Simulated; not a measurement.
# Which band structure is which?

SiO, SnO and PbO in single layers of one structure, each computed with PBE. They differ in one element alone, Si, Sn and Pb, which stand in one column of the periodic table. Each panel has its zero at its own valence-band top.

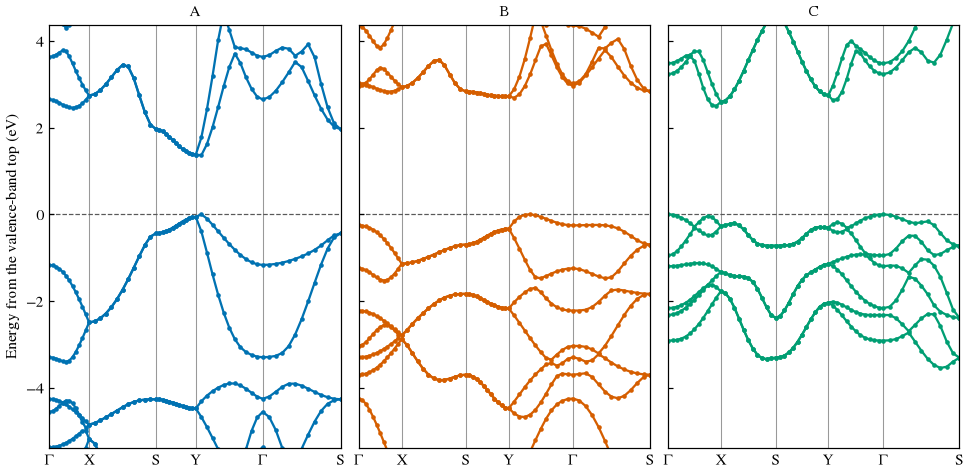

**Which panel shows which compound? In these runs the gaps are 1.36 eV for SiO, 2.69 eV for SnO and 2.50 eV for PbO.**

A is SiO, B is SnO and C is PbO.

```
compound  a (Å)  gap on the path (eV)      kind                                     valence top                              conduction bottom
     SiO   4.51                  1.36    direct   between Y and Γ (about 8 % of the way from Y)  between Y and Γ (about 8 % of the way from Y)
     SnO   5.02                  2.69  indirect  between Y and Γ (about 33 % of the way from Y)  between Y and Γ (about 8 % of the way from Y)
     PbO   3.75                  2.50  indirect                                               Γ  between X and Γ (about 8 % of the way from X)
```

SiO is direct, SnO is indirect and PbO is indirect. Spin–orbit coupling is left out, which matters most for the heaviest of them.

What the underlying runs cost (SCF and bands, PBE, 4 atoms, cutoff 420 eV), on shared hosts:

| formula | k-mesh | hardware | wall time |
| --- | --- | --- | --- |
| SiO | 6×10×1 | 4 threads of AMD EPYC 9R45 (Zen 5) | 1.9 s |
| SnO | 6×8×1 | 4 threads of Arm Neoverse V1 | 11 s |
| PbO | 7×8×1 | 4 threads of AMD EPYC 7R43 (Zen 3) | 5.5 s |
